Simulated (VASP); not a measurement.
# Bands of HfB₂ along high-symmetry lines

HfB₂ (space group P6/mmm, No. 191); a = 3.140 Å and c = 3.480 Å. The plot shows bands calculated in VASP with the PBE functional and spin–orbit coupling (10 × 10 × 8 k-points). Zero is the Fermi level.

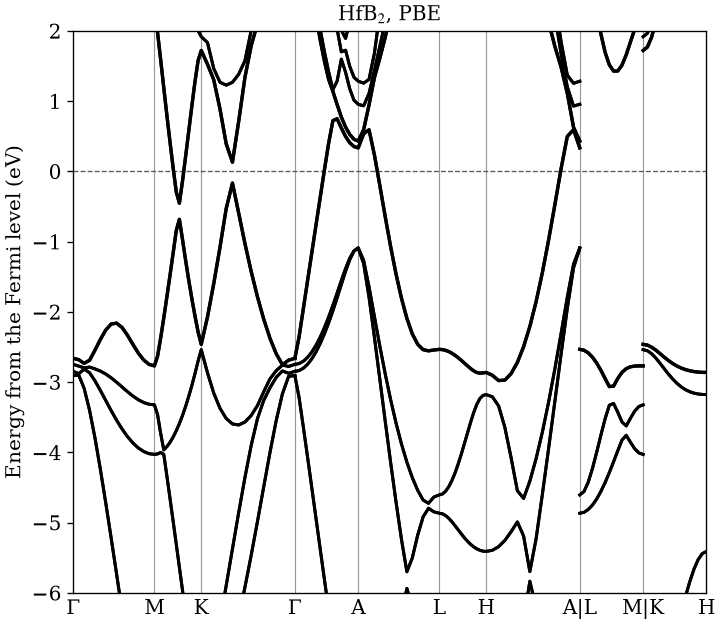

Two bands cross the Fermi level on these lines, each for both spins, so there is no gap. The lowest of them runs from −3.06 eV between L and M (about 47 % of the way from L) to 0.75 eV between A and Γ (about 33 % of the way from A). Another, higher up, runs from −0.45 eV between K and M (about 47 % of the way from K) to 4.67 eV between H and K (about 20 % of the way from H).

Measured cost: 36 s on 4 MPI ranks of Intel Xeon 6975P-C (Granite Rapids), shared host (VASP, SCF and bands, PBE, spin-orbit, HfB2, 3 atoms, k-mesh 10×10×8, cutoff 420 eV).
